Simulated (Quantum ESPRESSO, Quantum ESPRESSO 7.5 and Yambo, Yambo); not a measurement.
# FeS2 (Marcasite): G0W0 on several meshes in Yambo

How does the mesh move the gap of FeS2 (Marcasite)?

Method: PBE and many-body steps on it, plane waves, in Quantum ESPRESSO 7.5 and Yambo 5.3.0.

The database entry behind the starting cell differs from later determinations by our own check (an axis about 0.6 % short against later determinations), so it need not match the best structure at ambient conditions.

## 1. Set-up

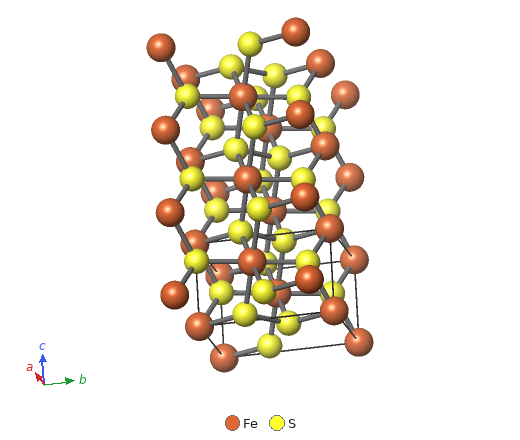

Start, viewed from a free direction; iron orange, sulfur yellow. 2×1×3 cells are drawn. Some periodic images of atoms are drawn too.

The cell and positions come from the Crystallography Open Database and are kept as given unless a step says otherwise.

## 2. Empty states on the mesh, 4×2×4 mesh, 545 bands

This step: Quantum ESPRESSO 7.5; DFT, PBE, plane waves, norm-conserving pseudopotentials.

The sums over transitions need many empty states on a uniform mesh; this step solves for them.

pw.in

```
&control
  calculation = 'nscf'
  prefix = 'x'
  outdir = 'o'
  pseudo_dir = 'pseudo'
/
&system
  ibrav = 0
  nat = 6
  ntyp = 2
  ecutwfc = 82.0
  nbnd = 545
  force_symmorphic = .true.
/
&electrons
  conv_thr = 1e-9
  electron_maxstep = 80
  diago_full_acc = .true.
  diago_thr_init = 5e-6
/
ATOMIC_SPECIES
  Fe 55.845 Fe.upf
  S 32.06 S.upf
CELL_PARAMETERS angstrom
  4.4400000000 0.0000000000 0.0000000000
  0.0000000000 5.3900000000 0.0000000000
  0.0000000000 0.0000000000 3.3700000000
ATOMIC_POSITIONS crystal
  Fe 0.0000000000 0.0000000000 0.0000000000
  Fe 0.5000000000 0.5000000000 0.5000000000
  S 0.2030000000 0.3750000000 0.0000000000
  S 0.2970000000 0.8750000000 0.5000000000
  S 0.7970000000 0.6250000000 0.0000000000
  S 0.7030000000 0.1250000000 0.5000000000
K_POINTS automatic
  4 2 4 0 0 0
```

Command:

```bash
OMP_NUM_THREADS=1 mpirun -n 16 pw.x -nk 4 -in pw.in > pw.out
```

The program printed:

```text
Program PWSCF v.7.5 starts

     This program is part of the open-source Quantum ESPRESSO suite
     for quantum simulation of materials; please cite
         "P. Giannozzi et al., J. Phys.:Condens. Matter 21 395502 (2009);
         "P. Giannozzi et al., J. Phys.:Condens. Matter 29 465901 (2017);
         "P. Giannozzi et al., J. Chem. Phys. 152 154105 (2020);
     in publications or presentations arising from this work. More details at

     Atomic positions and unit cell read from directory:
     o/x.save/

     Message from routine setup:
[...]
196.7620

          k = 0.0000 0.0000-0.6588 (  6846 PWs)   bands (ev):

[...]
41.4231  41.4231  42.2441  42.2441  42.8746  42.8746  44.1644  44.1644
     [... 57 further rows ...]
   194.3977 194.3977 194.8821 194.8821 195.4104 195.4104 195.4243 195.4243
   196.3542

          k = 0.0000-0.4119 0.0000 (  6806 PWs)   bands (ev):

     [... further k-points ...]

     highest occupied, lowest unoccupied level (ev):    12.7389   13.5674

     XML data file, pseudopotentials, collected wavefunctions

=------------------------------------------------------------------------------=
   JOB DONE.
=------------------------------------------------------------------------------=
```

It took 4.3 min on 16 MPI ranks of Arm Neoverse V1, shared host; peak memory 2.8 GiB; 64 min of CPU time.

This step gave:

- gap: 0.8286 eV
- k of the valence top: 0.25, 0, 0.25
- k of the conduction bottom: 0, -0.5, -0.5
- least direct gap: 1.171 eV
- k points computed: 18
- lowest point of the top converged band, above the valence top: 181.5398 eV

On this mesh the gap is 0.829 eV.

The density comes from a self-consistent run that is not shown.

## 3. Conversion and set-up

This step: Yambo 5.3.0; conversion and set-up on PBE, plane waves, norm-conserving pseudopotentials.

The states are converted to the many-body program's format and the q mesh is built.

Command:

```bash
(cd o/x.save; p2y > p2y.log; mv SAVE ../..); yambo > setup.log
```

The program printed:

```text
 Yambo, version 5.3.0

 [02] CORE Variables Setup
 =========================

  [02.01] Unit cells
  ==================

  Cell kind             :  Unknown
  Atoms in the cell     :  Fe  S
  number of Fe atoms    :  2
  number of S  atoms    :   4

  List of atomic masses
  Mass of Fe    :  55.84500
  Mass of S     :  32.06000

  List of atomic coordinates    : [cc]
  Fe1       :  0.000000  0.000000  0.000000  order 1
  Fe2       :  4.195192  5.092812  3.184189  order 2
  S1       :  1.703248  3.819609  0.000000  order 3
  S2       :  2.491944  8.912421  3.184189  order 4
[...]
K/Q-points units:
 rlu = crystal or reduced units; cc = cartesian coordinates; iku = interal k-units

 Q [ 1]         [rlu]:  0.000000  0.000000  0.000000
 Q [ 2]         [rlu]:  0.000000  0.000000  0.250000
 Q [ 3]         [rlu]:  0.000000  0.000000 -0.500000
[...]
Q [ 8]         [rlu]:  0.250000  0.000000  0.250000
 Q [ 9]         [rlu]:  0.250000  0.000000 -0.500000
 Q [10]         [rlu]:  0.250000 -0.500000  0.000000
     [... 6 further rows ...]
 Q [17]         [rlu]: -0.500000 -0.500000  0.250000
 Q [18]         [rlu]: -0.500000 -0.500000 -0.500000

  [03.01] X indexes
  =================

   [03.01.01] Sigma indexes
   ========================

 [06] Game Over & Game summary
```

## 4. 4×2×4

Now the one-shot GW correction: screening in the RPA, then the self-energy of the levels asked for.

This step: G0W0 on PBE, plane waves, norm-conserving pseudopotentials.

gw2.in

```
HF_and_locXC
gw0
dyson
ppa
em1d
rim_cut
RandQpts= 1000000
RandGvec= 1 RL
EXXRLvcs= 82 Ry
VXCRLvcs= 328 Ry
Chimod= "HARTREE"
% BndsRnXp
 1 | 239 |
%
NGsBlkXp= 10.5 Ry
% LongDrXp
 1 | 1 | 1 |
%
% GbndRnge
 1 | 239 |
%
DysSolver= "n"
ExtendOut
PPAPntXp= 27.21138 eV
% QPkrange
 8 | 8 | 27 | 30 |
 6 | 6 | 27 | 30 |
 1 | 1 | 27 | 30 |
%
```

Command:

```bash
OMP_NUM_THREADS=1 mpirun -n 16 yambo -F gw2.in -J gw2 -C gw2 > gw2.log
```

The program printed:

```text
 Yambo, version 5.3.0

 [02] CORE Variables Setup
 =========================

  [... cell, symmetries and grids as in the set-up ...]

  [02.05] Energies & Occupations
  ==============================

  [X] === General ===
  [X] Electronic Temperature                        :  0.000000  0.000000 [eV K]
  [X] Bosonic    Temperature                        :  0.000000  0.000000 [eV K]
  [X] Finite Temperature mode                       : no
  [X] El. density                                   :  0.69436E+24 [cm-3]
  [X] Fermi Level                                   :  12.73887 [eV]

  [X] === Gaps and Widths ===
  [X] Conduction Band Min                           :  0.828551 [eV]
  [X] Valence Band Max                              :  0.000000 [eV]
  [X] Filled Bands                                  :  28
  [X] Empty Bands                                   :    29   545
  [X] Direct Gap                                    :  1.171309 [eV]
  [X] Direct Gap localized at k                     :   6
  [X] Indirect Gap                                  :  0.828551 [eV]
  [X] Indirect Gap between kpts                     :   8   6
  [X] Last valence band width                       :  0.925233 [eV]
  [X] 1st conduction band width                     :  0.947475 [eV]

 [03] Transferred momenta grid and indexing
 ==========================================

 IBZ Q-points                                      :  18
 BZ  Q-points                                      :   32

 K/Q-points units:
 rlu = crystal or reduced units; cc = cartesian coordinates; iku = interal k-units

 Q [ 1]         [rlu]:  0.000000  0.000000  0.000000
 Q [ 2]         [rlu]:  0.000000  0.000000  0.250000
 Q [ 3]         [rlu]:  0.000000  0.000000 -0.500000
 Q [ 4]         [rlu]:  0.000000 -0.500000  0.000000
 Q [ 5]         [rlu]:  0.000000 -0.500000  0.250000
 Q [ 6]         [rlu]:  0.000000 -0.500000 -0.500000
 Q [ 7]         [rlu]:  0.250000  0.000000  0.000000
 Q [ 8]         [rlu]:  0.250000  0.000000  0.250000
 Q [ 9]         [rlu]:  0.250000  0.000000 -0.500000
 Q [10]         [rlu]:  0.250000 -0.500000  0.000000
     [... 6 further rows ...]
 Q [17]         [rlu]: -0.500000 -0.500000  0.250000
 Q [18]         [rlu]: -0.500000 -0.500000 -0.500000

 [04] Coloumb potential Random Integration (RIM)
 ===============================================

  [04.01] RIM initialization
  ==========================

  * Diagonal components only detected *

  8 x (sBL volume)        :  0.113941 [a.u.]
  sBZ random points       :  1000000
  Points outside the sBZ  :   7992674
  RL volume               :  0.455765 [a.u.]
  Integrated volume       :  0.456183 [a.u.]

  [04.02] RIM integrals
  =====================

  Gamma point sphere radius             :  0.087938 [a.u.]
  Points outside the sphere             :   799957
  [Int_sBZ(q=0) 1/q^2]*(Vol_sBZ)^(-1/3) =:  7.516099
                                 should be <:  7.795600

  Summary of Coulomb integrals for non-metallic bands |Q|[au] RIM/Bare

  Q [1] 0.100000E-4 0.964146 * Q [7] 0.187214 0.870156
  Q [2] 0.246656 1.041117 * Q [4] 0.308434 1.164716
  Q [8] 0.309658 1.012278 * Q [10] 0.360805 1.082167
  Q [13] 0.374428 0.969121 * Q [5] 0.394931 1.085846
  Q [11] 0.437058 1.051129 * Q [14] 0.448369 0.993112
  Q [16] 0.485106 1.017945 * Q [3] 0.493311 1.016749
  Q [9] 0.527641 1.011751 * Q [17] 0.544212 1.015843
  Q [6] 0.581797 1.024693 * Q [12] 0.611176 1.019169
  Q [15] 0.619316 1.004391 * Q [18] 0.691870 1.010305

 [WARNING] [Xp] User bands 1-239 break level degeneracy

 [05] Dipoles
 ============

  [05.01] Setup: observables and procedures
  =========================================

  [WARNING] [x,Vnl] slows the Dipoles computation. To neglect it rename the ns.kb_pp file

 [06] Dynamic Dielectric Matrix (PPA)
 ====================================

 [SLK-Inversion]  Pools        :   4
 [SLK-Inversion]  BLACS grid   :  2  2

 [WR./gw2//ndb.pp]---------------------------------------------------------------
  Brillouin Zone Q/K grids (IBZ/BZ)                :   18   32   18   32
  RL vectors                                       :   8413 [WF]
  Coulomb cutoff potential                         : none
  Electronic Temperature                           :  0.000000 [K]
  Bosonic    Temperature                           :  0.000000 [K]
  PPA    diel. fun.  energies                      : Perdew, Burke & Ernzerhof(X)+Perdew, Burke & Ernzerhof(C)
  wavefunctions                                    : Perdew, Burke & Ernzerhof(X)+Perdew, Burke & Ernzerhof(C)
  Global Gauge                                     : length
  X matrix size                                    :  297
  X band range                                     :    1  239
  X e/h energy range                               : -1.000000 -1.000000 [eV]
  X Time ordering                                  : R
  X Hxc Kernel                                     : HARTREE
  X Drude frequency                                :  0.000000  0.000000
  X poles                                          :  100.0000 [o/o]
  RL vectors in the sum                            :   8413
  [r,Vnl] included                                 : yes
  Field direction                                  :  0.577350E-5  0.577350E-5  0.577350E-5
  BZ energy Double Grid                            : no
  BZ energy DbGd points                            : 0
  BZ Q point size factor                           : -1.000000
  X Optical Averaged directions                    : none

 [07] Local Exchange-Correlation + Non-Local Fock
 ================================================

 [VXC] Plane waves :   54623
 [EXS] Plane waves :   6815

 QP @ state[ 1 ] K range:  1  1
 QP @ state[ 1 ] b range:  27  30
 QP @ state[ 2 ] K range:   6   6
 QP @ state[ 2 ] b range:  27  30
 QP @ state[ 3 ] K range:   8   8
 QP @ state[ 3 ] b range:  27  30

 [xc] Functional : Perdew, Burke & Ernzerhof(X)+Perdew, Burke & Ernzerhof(C)
 [xc] LIBXC used to calculate xc functional
  PP Number of Atomic Species                      :  2
  NLCC RL compoments                               :   54623
  PP Number of Atomic Species                      :  2
  NLCC RL compoments                               :   54623

 [xc] E_xc :  -35.09857 [Ha]
      E_xc :  -70.19714 [Ry]

  Local XC kind (lXC) : Perdew, Burke & Ernzerhof(X)+Perdew, Burke & Ernzerhof(C)
  Non-Local XC kind (nlXC) : Hartree-Fock

  Corrections @ K [1] :  [eV]
 <27|nlXC|27> = -30.39589  0.14148E-16 <27|lXC|27> = -26.40825 -0.37725E-15
 <28|nlXC|28> = -27.58977  0.17580E-18 <28|lXC|28> = -25.53870 -0.37855E-15
 <29|nlXC|29> = -9.678110  0.43484E-17 <29|lXC|29> = -13.29750  0.37763E-15
 <30|nlXC|30> = -22.27413  0.10258E-18 <30|lXC|30> = -26.69402 -0.11399E-18

  Corrections @ K [6] :  [eV]
 <27|nlXC|27> = -32.52910  0.43903E-17 <27|lXC|27> = -27.10643 -0.75516E-15
 <28|nlXC|28> = -32.52960 -0.30184E-17 <28|lXC|28> = -27.10621 -0.18881E-15
[...]
Corrections @ K [8] :  [eV]
[...]
<28|nlXC|28> = -29.65247  0.49763E-17 <28|lXC|28> = -25.34800  0.37753E-15
 <29|nlXC|29> = -17.87485 -0.17864E-17 <29|lXC|29> = -23.79391 -0.11802E-15
 <30|nlXC|30> = -18.64291 -0.36072E-17 <30|lXC|30> = -23.72912  0.18865E-15

 [08] Dyson equation: Newton solver
 ==================================

  [08.01] G0W0 (W PPA)
  ====================

  [  GW  ] Bands range     :    1  239
  [GW/PPA] G damping       :  0.100000 [eV]

  QP @ state[ 1 ] K range:  1  1
  QP @ state[ 1 ] b range:  27  30
  QP @ state[ 2 ] K range:   6   6
  QP @ state[ 2 ] b range:  27  30
  QP @ state[ 3 ] K range:   8   8
  QP @ state[ 3 ] b range:  27  30

   Sc/G bands                                       :    1  239
   Sc/G damping                                     :  0.100000 ev
   Sc bands terminator                              : no
   Sx RL components                                 :   6815

   QP @ state[ 1 ] K range                          :  1  1
   QP @ state[ 1 ] b range                          :  27  30
   QP @ state[ 2 ] K range                          :   6   6
   QP @ state[ 2 ] b range                          :  27  30
   QP @ state[ 3 ] K range                          :   8   8
   QP @ state[ 3 ] b range                          :  27  30
   GF energies kind                                 : Perdew, Burke & Ernzerhof(X)+Perdew, Burke & Ernzerhof(C)
   GF WF`s kind                                     : Perdew, Burke & Ernzerhof(X)+Perdew, Burke & Ernzerhof(C)
   Xs energies kind                                 : Perdew, Burke & Ernzerhof(X)+Perdew, Burke & Ernzerhof(C)
   Xs WF`s kind                                     : Perdew, Burke & Ernzerhof(X)+Perdew, Burke & Ernzerhof(C)

 [11] Game Over & Game summary
```

Numbers from this step:

- G0W0 gap on the points computed: 0.3981 eV
- starting gap on the mesh: 0.8286 eV
- k of the valence top: 0.25, 0, 0.25
- k of the conduction bottom: 0, 0, 0
- least direct G0W0 gap on the computed points: 0.8147 eV
- Z at the valence top: 0.7238
- Z at the conduction bottom: 0.7852

The gap on the mesh goes from 0.83 eV to 0.40 eV, a correction of −0.43 eV.

## 5. Empty states on the mesh, 2×2×4 mesh, 239 bands

This step: Quantum ESPRESSO 7.5; DFT, PBE, plane waves, norm-conserving pseudopotentials.

pw.in: that of step 2 with these lines changed.

```diff
@@ -11,3 +11,3 @@
   ecutwfc = 82.0
-  nbnd = 545
+  nbnd = 239
   force_symmorphic = .true.
@@ -35,2 +35,2 @@
 K_POINTS automatic
-  4 2 4 0 0 0
+  2 2 4 0 0 0
```

Command:

```bash
OMP_NUM_THREADS=1 mpirun -n 16 pw.x -nk 4 -in pw.in > pw.out
```

The program printed:

```text
[banner, memory and clock lines left out]
Program PWSCF v.7.5 starts

     Atomic positions and unit cell read from directory:
     o/x.save/

     Message from routine setup:
     using ibrav=0 with symmetry is DISCOURAGED, use correct ibrav instead

     bravais-lattice index     =            0
     lattice parameter (alat)  =       8.3904  a.u.
     unit-cell volume          =     544.2497 (a.u.)^3
     number of atoms/cell      =            6
     number of atomic types    =            2
     number of electrons       =        56.00
[...]
[... 18 further rows ...]
[...]
106.5673 107.2595 107.5068 107.6433 107.9711 108.4290 108.4684

          k = 0.0000 0.0000-0.6588 (  6846 PWs)   bands (ev):

[...]
41.4231  41.4231  42.2441  42.2441  42.8746  42.8746  44.1644  44.1644
     [... 18 further rows ...]
   104.2726 104.2726 104.3887 104.3887 104.6791 104.6791 105.0884 105.0884
   105.4559 105.4559 106.2719 106.2719 107.0669 107.0669 109.0855

          k = 0.0000-0.4119 0.0000 (  6806 PWs)   bands (ev):

     [... further k-points ...]

     highest occupied, lowest unoccupied level (ev):    12.7297   13.5674

     XML data file, pseudopotentials, collected wavefunctions
```

Wall time 25 s (16 MPI ranks); peak memory 1.4 GiB; 6.4 min of CPU time.

Numbers from this step:

```
gap                                                           : 0.8378 eV
k of the valence top                                          : 0, -0.5, 0.25
k of the conduction bottom                                    : 0, -0.5, -0.5
least direct gap                                              : 1.171 eV
k points computed                                             : 12
lowest point of the top converged band, above the valence top : 94.0127 eV
```

On this mesh the gap is 0.838 eV.

## 6. Conversion and set-up

This step: Yambo 5.3.0; conversion and set-up on PBE, plane waves, norm-conserving pseudopotentials.

Command:

```bash
(cd o/x.save; p2y > p2y.log; mv SAVE ../..); yambo > setup.log
```

The program printed:

```text
 Yambo, version 5.3.0

 [02] CORE Variables Setup
 =========================

  [02.01] Unit cells
  ==================

  Cell kind             :  Unknown
  Atoms in the cell     :  Fe  S
  number of Fe atoms    :  2
  number of S  atoms    :   4

  List of atomic masses
  Mass of Fe    :  55.84500
  Mass of S     :  32.06000

  List of atomic coordinates    : [cc]
  Fe1       :  0.000000  0.000000  0.000000  order 1
  Fe2       :  4.195192  5.092812  3.184189  order 2
  S1       :  1.703248  3.819609  0.000000  order 3
  S2       :  2.491944  8.912421  3.184189  order 4
[...]
K/Q-points units:
 rlu = crystal or reduced units; cc = cartesian coordinates; iku = interal k-units

 Q [ 1]         [rlu]:  0.000000  0.000000  0.000000
 Q [ 2]         [rlu]:  0.000000  0.000000  0.250000
 Q [ 3]         [rlu]:  0.000000  0.000000 -0.500000
[...]
Q [ 8]         [rlu]: -0.500000  0.000000  0.250000
 Q [ 9]         [rlu]: -0.500000  0.000000 -0.500000
 Q [10]         [rlu]: -0.500000 -0.500000  0.000000
 Q [11]         [rlu]: -0.500000 -0.500000  0.250000
 Q [12]         [rlu]: -0.500000 -0.500000 -0.500000

  [03.01] X indexes
  =================

   [03.01.01] Sigma indexes
   ========================

 [06] Game Over & Game summary
```

(Part 1 of 2 ends here.)

[Paths, hosts, dates, memory and timing lines, banners, echoed tables and standing remarks are left out of the program output.]

[Logs are printed without paths, hosts, clocks, repeated set-up lines and the standing remarks that a program may print on its own settings, such as how far it seeks lower states.]

[Runs of the session that timed out or met a known fault of the program may be left out.]

[Hosts, paths, dates, database ids (printed as entryN), source tags and the programs' standing remarks are cut or masked in the printed files.]
